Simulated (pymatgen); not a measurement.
# MgFe₂O₄: X-ray powder diffraction

MgFe₂O₄ is cubic, space group Fd3̄m (No. 227). The X-ray powder pattern was calculated from the crystal structure from 0° to 25° for X-rays of 0.4592 Å (kinematic theory, neutral, spherical atoms, B factors of 0.7 to 0.9 Å²). Lines under 0.5 % of the strongest are left out. Each line is drawn as a peak 0.10° wide.

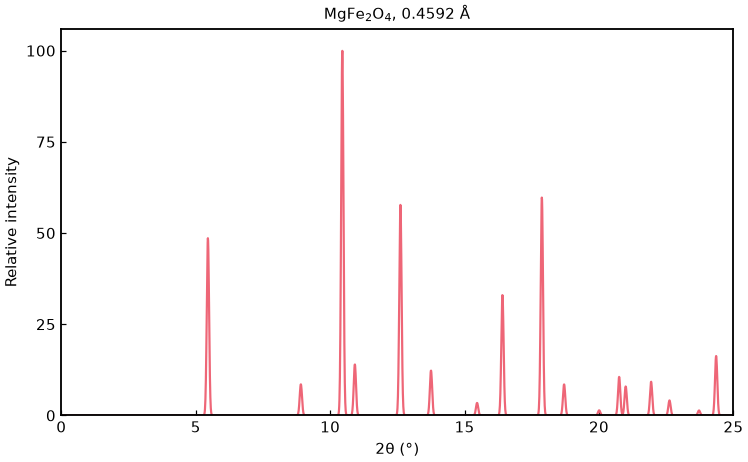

**How many lines reach a fifth of the strongest?** Five: at 5.5°, 10.5°, 12.6°, 16.4° and 17.9°.

**The line at 17.88° is (440). How long is the edge of the cubic cell?** a = d√32 = 1.478 × 5.657 = 8.36 Å.

**Where would the line at 17.88° stand with Cu Kα radiation (1.54184 Å)?** The spacing stays at 1.478 Å, so sin θ = 1.54184 / (2 × 1.478) = 0.5216 and 2θ = 62.9°.

**Which spacing of lattice planes gives the strongest line?** d = λ / (2 sin θ) = 0.4592 / (2 × sin 5.225°) = 2.521 Å; the planes are (311).

The run (pymatgen, X-ray powder pattern, MgFe2O4) took 1.9 s on 1 thread of Arm Neoverse N1, shared host.
